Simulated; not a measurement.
# Formation energy of V_O in LiTaO₃

An O vacancy (V_O) in LiTaO₃ (R3c), in a supercell of 80 atoms, by PBEsol. Formation energies are given with chemical potentials of the pure elements. For O this is the O-rich limit, where the defect costs the most; other conditions shift all charge states alike. The solid line is the lowest formation energy, dotted lines continue each charge state, and the slope is the charge.

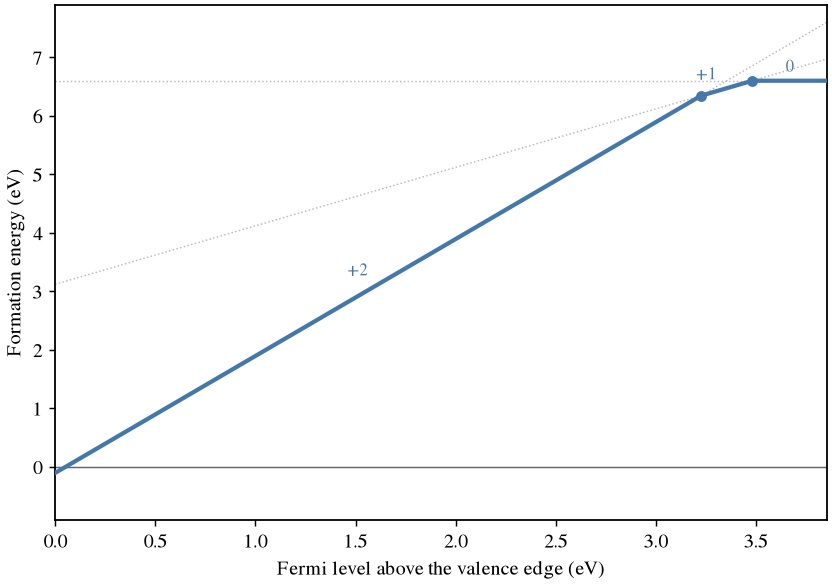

From the valence edge to the conduction edge the lowest charge state goes +2 → +1 → 0. The transition levels are ε(+2/+1) = 3.23 eV and ε(+1/0) = 3.48 eV, counted from the valence edge. The formation energy is negative below about 0.0 eV; the crystal would take up the defect until the Fermi level leaves that range.

Charge states from +2 to −1 were run. In charge state −1 carriers would sit in a band of the host, so it is left out. Charged states carry corrections for the periodic images and the potential's zero, of up to 0.07 eV. PBEsol gives a gap of 3.85 eV, probably less than the measured one, and it can misplace deep levels by an eV or more.

Values given without a source come from calculations.

Measured cost of this study's runs, whether or not they are used above, all on 4 threads of Arm Neoverse V1, shared host:

| run | level | formula | atoms | charge | k-mesh | cutoff | runs | wall time |
| --- | --- | --- | --- | --- | --- | --- | --- | --- |
| relaxation of atoms | PBEsol, spin-polarised | Li16Ta16O47 | 79 | -1 | 1×1×1 | 420 eV | 1 | 5.5 min |
| relaxation of atoms | PBEsol | Li16Ta16O47 | 79 | 0 | 1×1×1 | 420 eV | 1 | 2.8 min |
| relaxation of atoms | PBEsol, spin-polarised | Li16Ta16O47 | 79 | +1 | 1×1×1 | 420 eV | 1 | 4.2 min |
| relaxation of atoms | PBEsol | Li16Ta16O47 | 79 | +2 | 1×1×1 | 420 eV | 1 | 2.8 min |
| relaxation of atoms | PBEsol, spin-polarised | Li16Ta16O47 | 79 | 0 | 1×1×1 | 420 eV | 1 | 6.2 min |
| relaxation of atoms | PBEsol | LiTaO3 | 10 in the unit cell | 0 | 1×1×1 | 420 eV | 1 | 78 s |
| SCF and bands | PBEsol | LiTaO3 | 10 | 0 | 7×7×7 | 420 eV | 2 | 23 to 24 s each |
| SCF and fields at the nuclei, from a saved state | PBEsol, spin-polarised | Li16Ta16O47 | 79 | -1 | 2×2×2 | 420 eV | 1 | 4.7 min |
| SCF, from a saved state | PBEsol | Li16Ta16O47 | 79 | 0 | 2×2×2 | 420 eV | 4 | 96 s to 2.3 min each |
| SCF and fields at the nuclei, from a saved state | PBEsol, spin-polarised | Li16Ta16O47 | 79 | +1 | 2×2×2 | 420 eV | 1 | 4.1 min |
| SCF, from a saved state | PBEsol | Li16Ta16O47 | 79 | +2 | 2×2×2 | 420 eV | 1 | 95 s |
| SCF and fields at the nuclei, from a saved state | PBEsol, spin-polarised | Li16Ta16O47 | 79 | 0 | 2×2×2 | 420 eV | 1 | 4.8 min |
| SCF | PBEsol | LiTaO3 | 80 | 0 | 2×2×2 | 420 eV | 1 | 58 s |
| place-levels (post-processing) | PBEsol | Li16Ta16O47 | 79 | 0 | – | – | 1 | 0.58 s |

Each time is that of one step. Some steps read the files of earlier runs, which need not all be listed here.
